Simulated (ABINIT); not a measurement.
## AlN: electron–phonon self-energy of the band edges in ABINIT

How far do phonons shift the band edges of AlN, and how fast does the sum over wavevectors converge?

Method: DFT LDA, scalar-relativistic, plane waves, PseudoDojo norm-conserving pseudopotentials, in ABINIT 10.8.3.

## Step 1: The starting structure

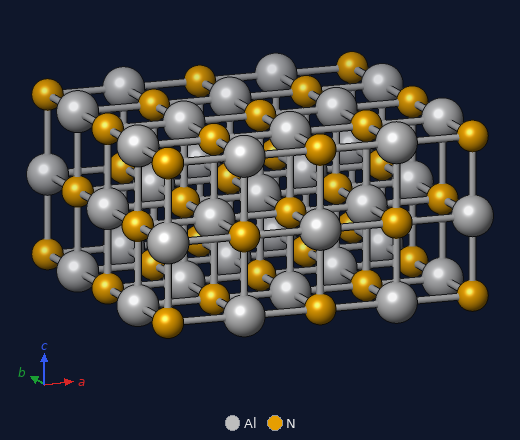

The cell as given, slightly off an axis (aluminium light grey, nitrogen orange). 2×2×1 cells are drawn. This picture shows the conventional cell, with its axes. Some periodic images of atoms are drawn too.

## Step 2: Relaxation

Gaps and masses hang on the geometry, which is therefore relaxed at this level first.

The input, relax.abi:

```
# relaxation
ionmov 2
optcell 2
ecutsm 0.5
dilatmx 1.08
ntime 40
tolmxf 2.0d-06
tolvrs 1.0d-14
prtwf 0
prtden 0
chksymtnons 0

# basis, mesh and filling
ecut 42.0
ngkpt 6 6 6
nshiftk 1
shiftk 0.0 0.0 0.0
istwfk *1
occopt 1
nband 4
nstep 100
diemac 9.0
prtebands 0
prtgsr 0

# cell and atoms
acell 5.437201167 5.437201167 5.437201167
rprim 
    -0.7071067812 0.0 0.7071067812
    0.0 0.7071067812 0.7071067812
    -0.7071067812 0.7071067812 0.0
ntypat 2
znucl 13 7
natom 2
typat 1 2
xred 
    0.5 0.5 0.5
    0.0 0.0 0.0
pp_dirpath "./pseudo"
pseudos "Al.upf, N.upf"
```

Run with:

```bash
OMP_NUM_THREADS=1 mpirun -n 5 abinit relax.abi > relax.log
```

Numbers of over 12 decimals in the logs are rounded to 6 here.

What it wrote:

```text
- input  file    -> relax.abi
- output file    -> relax.abo
- root for input  files -> relaxi
- root for output files -> relaxo

 Symmetries : space group Fm -3 m (#225); Bravais cF (face-center cubic)
================================================================================
 Values of the parameters that define the memory need of the present run
     intxc =       0    ionmov =       2      iscf =       7    lmnmax =       6
[...]
0.01389    0.11111    0.11111    0.05556
           xangst     -2.0018179876E+00  2.0018179876E+00  2.0018179876E+00
[...]
xcart     -3.7828877505E+00  3.7828877505E+00  3.7828877505E+00
                       0.0000000000E+00  0.0000000000E+00  0.0000000000E+00
             xred      5.0000000000E-01  5.0000000000E-01  5.0000000000E-01
                       0.0000000000E+00  0.0000000000E+00  0.0000000000E+00
            znucl       13.00000    7.00000

================================================================================
[key lines of the parts left out:]
pressure_GPa:  -7.0718E-07
Total energy (etotal) [Ha]= -1.28363834356131E+01
```

Elapsed: 32 s, on 5 MPI ranks of Intel Xeon at 2.80GHz (Skylake/Cascade Lake), shared host; peak memory 0.08 GiB.

The steps of the relaxation:

| step | energy less that of the first step (eV) | largest force (eV/Å) | volume (Å³) |
| --- | --- | --- | --- |
| 1 | 0.0000 | 0.0000 | 16.84 |
| 2 | -0.0299 | 0.0000 | 16.22 |
| 3 | -0.0316 | 0.0000 | 16.03 |
| 4 | -0.0316 | 0.0000 | 16.04 |
| 5 | -0.0316 | 0.0000 | 16.04 |

```csv
"conventional cell, symmetrised",before,after,change
a (Å),4.069,4.004,-1.6 %
b (Å),4.069,4.004,-1.6 %
c (Å),4.069,4.004,-1.6 %
volume (Å³/atom),8.42,8.02,-4.7 %
```

Final coordinates:

```cif
data_structure
_symmetry_space_group_name_H-M 'P 1'
_symmetry_Int_Tables_number 1
_cell_length_a 2.8310
_cell_length_b 2.8310
_cell_length_c 2.8310
_cell_angle_alpha 60.000
_cell_angle_beta 60.000
_cell_angle_gamma 60.000
_cell_volume 16.04
loop_
_atom_site_label
_atom_site_type_symbol
_atom_site_fract_x
_atom_site_fract_y
_atom_site_fract_z
_atom_site_occupancy
Al1 Al 0.50000 0.50000 0.50000 1
N2 N 0.00000 0.00000 0.00000 1
```

Numbers from this step:

```
free energy     : -349.2958 eV
volume per atom : 8.022 Å³
pressure        : -7.07e-7 GPa
```

The cell shrank by 4.7 % in volume.

## Step 3: Ground state

The ground state, with its potential written out for the Sternheimer part of the self-energy.

The input, gs.abi:

```
# ground state
tolvrs 1.0d-16
prtden 1
prtwf 1

# basis, mesh and filling
ecut 42.0
ngkpt 8 8 8
nshiftk 1
shiftk 0.0 0.0 0.0
istwfk *1
occopt 1
nband 4
nstep 100
diemac 9.0
prtebands 0
prtgsr 0

# cell and atoms
acell 5.349811162 5.349811162 5.349811162
rprim 
    -0.7071067812 0.0 0.7071067812
    0.0 0.7071067812 0.7071067812
    -0.7071067812 0.7071067812 0.0
ntypat 2
znucl 13 7
natom 2
typat 1 2
xred 
    0.5 0.5 0.5
    0.0 0.0 0.0
pp_dirpath "./pseudo"
pseudos "Al.upf, N.upf"

prtpot 1
```

Run with:

```bash
OMP_NUM_THREADS=1 mpirun -n 5 abinit gs.abi > gs.log
```

What it wrote:

```text
- input  file    -> gs.abi
- output file    -> gs.abo
- root for input  files -> gsi
- root for output files -> gso

 Symmetries : space group Fm -3 m (#225); Bravais cF (face-center cubic)
================================================================================
 Values of the parameters that define the memory need of the present run
     intxc =       0    ionmov =       0      iscf =       7    lmnmax =       6
     lnmax =       6     mgfft =      32  mpssoang =       3    mqgrid =    3001
[...]
0.04688    0.09375    0.04688    0.02344    0.01172
           xangst     -2.0018179878E+00  2.0018179878E+00  2.0018179878E+00
[...]
xcart     -3.7828877508E+00  3.7828877508E+00  3.7828877508E+00
                       0.0000000000E+00  0.0000000000E+00  0.0000000000E+00
             xred      5.0000000000E-01  5.0000000000E-01  5.0000000000E-01
                       0.0000000000E+00  0.0000000000E+00  0.0000000000E+00
            znucl       13.00000    7.00000

================================================================================
[key lines of the parts left out:]
pressure_GPa:  -1.1876E-02
```

Run time: 12 s. Hardware: 5 MPI ranks; peak memory 0.07 GiB.

Numbers from this step:

```yaml
free_energy: -349.3006 eV
pressure: -0.01188 GPa
```

The run ends at a pressure of -0.01 GPa.

## Step 4: Linear response on the coarse mesh

Phonons and first-order potentials on the 4×4×4 mesh, with the field response for the long-range dipole terms.

The input, dfpt.abi:

```
ndtset 9

# common to the responses
getwfk_filepath "gso_WFK"
nqpt 1
kptopt 3
rfphon 1
rfatpol 1 2
rfdir 1 1 1
tolvrs 1.0d-08
prtpot 1
prtwf 0
prepgkk 0

# d/dk
qpt1 0.0 0.0 0.0
kptopt1 2
rfphon1 0
rfelfd1 2
iscf1 -3
tolvrs1 0.0
tolwfr1 1.0d-18
prtwf1 1
prtpot1 0

# zone centre: displacements and field
qpt2 0.0 0.0 0.0
kptopt2 2
rfelfd2 3
getddk2 1

# the other wavevectors
qpt3 0.25 0.0 0.0
qpt4 0.5 0.0 0.0
qpt5 0.25 0.25 0.0
qpt6 0.5 0.25 0.0
qpt7 -0.25 0.25 0.0
qpt8 0.5 0.5 0.0
qpt9 -0.25 0.5 0.25
getwfq_filepath3 "gso_WFK"
getwfq_filepath4 "gso_WFK"
getwfq_filepath5 "gso_WFK"
getwfq_filepath6 "gso_WFK"
getwfq_filepath7 "gso_WFK"
getwfq_filepath8 "gso_WFK"
getwfq_filepath9 "gso_WFK"

# basis, mesh and filling
ecut 42.0
ngkpt 8 8 8
nshiftk 1
shiftk 0.0 0.0 0.0
istwfk *1
occopt 1
nband 4
nstep 100
diemac 9.0
prtebands 0
prtgsr 0

# cell and atoms
acell 5.349811162 5.349811162 5.349811162
rprim 
    -0.7071067812 0.0 0.7071067812
    0.0 0.7071067812 0.7071067812
    -0.7071067812 0.7071067812 0.0
ntypat 2
znucl 13 7
natom 2
typat 1 2
xred 
    0.5 0.5 0.5
    0.0 0.0 0.0
pp_dirpath "./pseudo"
pseudos "Al.upf, N.upf"
```

Run with:

```bash
OMP_NUM_THREADS=1 mpirun -n 5 abinit dfpt.abi > dfpt.log
```

What it wrote:

```text
- input  file    -> dfpt.abi
- output file    -> dfpt.abo
- root for input  files -> dfpti
- root for output files -> dfpto

 DATASET    1 : space group Fm -3 m (#225); Bravais cF (face-center cubic)
================================================================================
 Values of the parameters that define the memory need for DATASET  1 (RF).
     intxc =       0      iscf =      -3    lmnmax =       6     lnmax =       6
     mgfft =      32  mpssoang =       3    mqgrid =    3001     natom =       2
[...]
[...]
                       outvars : Printing only first  50 k-points.
           xangst     -2.0018179878E+00  2.0018179878E+00  2.0018179878E+00
[...]
xcart     -3.7828877508E+00  3.7828877508E+00  3.7828877508E+00
                       0.0000000000E+00  0.0000000000E+00  0.0000000000E+00
             xred      5.0000000000E-01  5.0000000000E-01  5.0000000000E-01
                       0.0000000000E+00  0.0000000000E+00  0.0000000000E+00
            znucl       13.00000    7.00000

================================================================================
```

Wall time 14 min (5 MPI ranks); peak memory 0.11 GiB.

ε∞:

```
4.99 0.00 0.00
0.00 4.99 0.00
0.00 0.00 4.99
```

The ε∞ is isotropic, 4.99.

## Step 5: Bands for the sum, k-mesh 4×4×4

The sum over wavevectors needs wavefunctions at k + q, with a few empty bands.

The input, nscf4_14.abi:

```
# bands on the mesh of the sum
iscf -2
getden_filepath "gso_DEN"
tolwfr 1.0d-16
nbdbuf 4
prtwf 1

# basis, mesh and filling
ecut 42.0
ngkpt 4 4 4
nshiftk 1
shiftk 0.0 0.0 0.0
istwfk *1
occopt 1
nband 18
nstep 100
diemac 9.0
prtebands 0
prtgsr 0

# cell and atoms
acell 5.349811162 5.349811162 5.349811162
rprim 
    -0.7071067812 0.0 0.7071067812
    0.0 0.7071067812 0.7071067812
    -0.7071067812 0.7071067812 0.0
ntypat 2
znucl 13 7
natom 2
typat 1 2
xred 
    0.5 0.5 0.5
    0.0 0.0 0.0
pp_dirpath "./pseudo"
pseudos "Al.upf, N.upf"
```

Run with:

```bash
OMP_NUM_THREADS=1 mpirun -n 5 abinit nscf4_14.abi > nscf4_14.log
```

What it wrote:

```text
- input  file    -> nscf4_14.abi
- output file    -> nscf4_14.abo
- root for input  files -> nscf4_14i
- root for output files -> nscf4_14o

 Symmetries : space group Fm -3 m (#225); Bravais cF (face-center cubic)
================================================================================
 Values of the parameters that define the memory need of the present run
     intxc =       0    ionmov =       0      iscf =      -2    lmnmax =       6
     lnmax =       6     mgfft =      32  mpssoang =       3    mqgrid =    3001
[...]
typat      1  2
              wtk        0.01563    0.12500    0.06250    0.09375    0.37500    0.18750
                         0.04688    0.09375
           xangst     -2.0018179878E+00  2.0018179878E+00  2.0018179878E+00
[...]
xcart     -3.7828877508E+00  3.7828877508E+00  3.7828877508E+00
                       0.0000000000E+00  0.0000000000E+00  0.0000000000E+00
             xred      5.0000000000E-01  5.0000000000E-01  5.0000000000E-01
                       0.0000000000E+00  0.0000000000E+00  0.0000000000E+00
            znucl       13.00000    7.00000

================================================================================
```

The job ended after 4.8 s (5 MPI ranks; peak memory 0.07 GiB).

This step gave:

| Item | Value |
| --- | --- |
| gap on the mesh of this run | 4.767 eV |

## Step 6: The electron–phonon self-energy, k-mesh 4×4×4, fine mesh 4×4×4

The Fan–Migdal and Debye–Waller terms at the band edges. High empty bands enter by the Sternheimer equation, and the divergence of polar coupling at the zone centre is integrated analytically.

The input, eph_q4.abi:

```
# electron-phonon self-energy
optdriver 7
eph_task 4
getddb_filepath "merged_DDB"
getdvdb_filepath "merged_DVDB"
getwfk_filepath "nscf4_14o_WFK"
getpot_filepath "gso_POT"
ddb_ngqpt 4 4 4
eph_ngqpt_fine 4 4 4
eph_stern 1
eph_intmeth 1
zcut 0.01 eV
tmesh 0.0 100.0 9
gw_qprange 0
symsigma 1
eph_frohl_ntheta 12
nfreqsp 241
freqspmax 2.4 eV
prtphdos 0
mixprec 1
boxcutmin 1.1
tolwfr 1.0d-14

# basis, mesh and filling
ecut 42.0
ngkpt 4 4 4
nshiftk 1
shiftk 0.0 0.0 0.0
istwfk *1
occopt 1
nband 14
nstep 100
diemac 9.0
prtebands 0
prtgsr 0

# cell and atoms
acell 5.349811162 5.349811162 5.349811162
rprim 
    -0.7071067812 0.0 0.7071067812
    0.0 0.7071067812 0.7071067812
    -0.7071067812 0.7071067812 0.0
ntypat 2
znucl 13 7
natom 2
typat 1 2
xred 
    0.5 0.5 0.5
    0.0 0.0 0.0
pp_dirpath "./pseudo"
pseudos "Al.upf, N.upf"
```

The input, mrgddb.in:

```
merged_DDB
merged
8
dfpto_DS2_DDB
dfpto_DS3_DDB
dfpto_DS4_DDB
dfpto_DS5_DDB
dfpto_DS6_DDB
dfpto_DS7_DDB
dfpto_DS8_DDB
dfpto_DS9_DDB
```

The input, mrgdv.in:

```
merged_DVDB
merged
28
dfpto_DS2_POT1
dfpto_DS2_POT4
dfpto_DS3_POT1
dfpto_DS3_POT2
dfpto_DS3_POT4
dfpto_DS3_POT5
dfpto_DS4_POT1
dfpto_DS4_POT2
dfpto_DS4_POT4
dfpto_DS4_POT5
dfpto_DS5_POT1
dfpto_DS5_POT4
dfpto_DS6_POT1
dfpto_DS6_POT2
dfpto_DS6_POT3
dfpto_DS6_POT4
dfpto_DS6_POT5
dfpto_DS6_POT6
dfpto_DS7_POT1
dfpto_DS7_POT3
dfpto_DS7_POT4
dfpto_DS7_POT6
dfpto_DS8_POT1
dfpto_DS8_POT4
dfpto_DS9_POT1
dfpto_DS9_POT2
dfpto_DS9_POT4
dfpto_DS9_POT5
```

Run with:

```bash
OMP_NUM_THREADS=1 mpirun -n 5 abinit eph_q4.abi > eph_q4.log
```

What it wrote:

```text
- input  file    -> eph_q4.abi
- output file    -> eph_q4.abo
- root for input  files -> eph_q4i
- root for output files -> eph_q4o

 Symmetries : space group Fm -3 m (#225); Bravais cF (face-center cubic)
================================================================================
 Values of the parameters that define the memory need of the present run
     intxc =       0    ionmov =       0      iscf =       7    lmnmax =       6
     lnmax =       6     mgfft =      18  mpssoang =       3    mqgrid =    3001
[...]
tolwfr      1.00000000E-14
            tmesh      0.00000000E+00  1.00000000E+02  9.00000000E+00
            typat      1  2
           xangst     -2.0018179878E+00  2.0018179878E+00  2.0018179878E+00
[...]
xcart     -3.7828877508E+00  3.7828877508E+00  3.7828877508E+00
                       0.0000000000E+00  0.0000000000E+00  0.0000000000E+00
             xred      5.0000000000E-01  5.0000000000E-01  5.0000000000E-01
                       0.0000000000E+00  0.0000000000E+00  0.0000000000E+00
             zcut      3.67493222E-04 Hartree
            znucl       13.00000    7.00000

================================================================================
```

Wall time 6.1 s (5 MPI ranks); peak memory 0.08 GiB; 29 s of CPU time.

Bands 1 to 4 are filled. Self energy, by row:

| T (K) | k1 | k2 | k3 | band | E_KS (eV) | E_QP (eV) | E_QP - E_KS (eV) | Re Sigma(E_KS) (eV) | Im Sigma(E_KS) (eV) | Z | Fan-Migdal (eV) | Debye-Waller (eV) |
| --- | --- | --- | --- | --- | --- | --- | --- | --- | --- | --- | --- | --- |
| 0 | 0 | 0 | 0 | 2 | 9.845 | 10.13 | 0.284 | 0.309 | -0.001 | 0.918 | -2.377 | 2.686 |
| 0 | 0 | 0 | 0 | 3 | 9.845 | 10.13 | 0.284 | 0.309 | -0.001 | 0.918 | -2.377 | 2.686 |
| 0 | 0 | 0 | 0 | 4 | 9.845 | 10.13 | 0.284 | 0.309 | -0.001 | 0.918 | -2.377 | 2.686 |
| 0 | 0 | 0 | 0 | 5 | 16.05 | 15.64 | -0.407 | -0.458 | -0.001 | 0.888 | -0.784 | 0.326 |
| 300 | 0 | 0 | 0 | 2 | 9.845 | 10.13 | 0.285 | 0.315 | -0.001 | 0.903 | -2.918 | 3.233 |
| 300 | 0 | 0 | 0 | 3 | 9.845 | 10.13 | 0.285 | 0.315 | -0.001 | 0.903 | -2.918 | 3.233 |
| 300 | 0 | 0 | 0 | 4 | 9.845 | 10.13 | 0.285 | 0.315 | -0.001 | 0.903 | -2.918 | 3.233 |
| 300 | 0 | 0 | 0 | 5 | 16.05 | 15.63 | -0.423 | -0.492 | -0.002 | 0.859 | -0.895 | 0.403 |
| 600 | 0 | 0 | 0 | 2 | 9.845 | 10.13 | 0.291 | 0.338 | -0.002 | 0.86 | -4.569 | 4.907 |
| 600 | 0 | 0 | 0 | 3 | 9.845 | 10.13 | 0.291 | 0.338 | -0.002 | 0.86 | -4.569 | 4.907 |
| 600 | 0 | 0 | 0 | 4 | 9.845 | 10.13 | 0.291 | 0.338 | -0.002 | 0.86 | -4.569 | 4.907 |
| 600 | 0 | 0 | 0 | 5 | 16.05 | 15.6 | -0.452 | -0.611 | -0.004 | 0.74 | -1.233 | 0.622 |
| 0 | 0.5 | 0.5 | 0 | 3 | 6.96 | 7.176 | 0.216 | 0.236 | -0.001 | 0.915 | -1.583 | 1.82 |
| 0 | 0.5 | 0.5 | 0 | 4 | 6.96 | 7.176 | 0.216 | 0.236 | -0.001 | 0.915 | -1.583 | 1.82 |
| 0 | 0.5 | 0.5 | 0 | 5 | 14.61 | 14.31 | -0.304 | -0.312 | 0 | 0.976 | -0.432 | 0.12 |
| 300 | 0.5 | 0.5 | 0 | 3 | 6.96 | 7.171 | 0.211 | 0.234 | -0.001 | 0.902 | -1.96 | 2.193 |
| 300 | 0.5 | 0.5 | 0 | 4 | 6.96 | 7.171 | 0.211 | 0.234 | -0.001 | 0.902 | -1.96 | 2.193 |
| 300 | 0.5 | 0.5 | 0 | 5 | 14.61 | 14.3 | -0.314 | -0.323 | 0 | 0.971 | -0.495 | 0.171 |
| 600 | 0.5 | 0.5 | 0 | 3 | 6.96 | 7.156 | 0.196 | 0.227 | -0.002 | 0.863 | -3.105 | 3.332 |
| 600 | 0.5 | 0.5 | 0 | 4 | 6.96 | 7.156 | 0.196 | 0.227 | -0.002 | 0.863 | -3.105 | 3.332 |
| 600 | 0.5 | 0.5 | 0 | 5 | 14.61 | 14.27 | -0.342 | -0.358 | 0 | 0.956 | -0.648 | 0.289 |

Non-adiabatic Allen-Heine-Cardona theory, fixed cell. The shift of the fundamental gap, on the mass shell by temperature:

```csv
temperature (K),"shift of the fundamental gap, on the mass shell (meV)"
0,-621
100,-622
200,-627
300,-638
400,-655
500,-674
600,-696
700,-720
800,-743
```

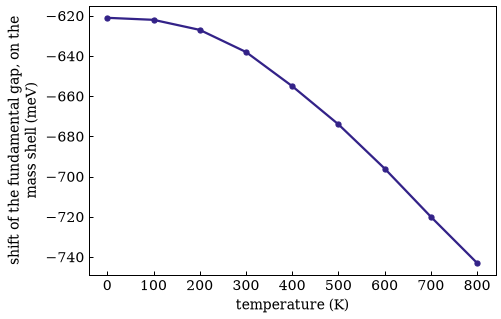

Shift of the fundamental gap, on the mass shell, plotted against temperature.

(Continued in part 2 of 3.)

[Launcher and loader lines and one remark on files are left out of these logs.]

[Logs are printed without paths, hosts, clocks, repeated set-up lines and the standing remarks that a program may print on its own settings, such as how far it seeks lower states.]

[Hosts, paths, dates, database ids (printed as entryN), source tags and the programs' standing remarks are cut or masked in the printed files.]
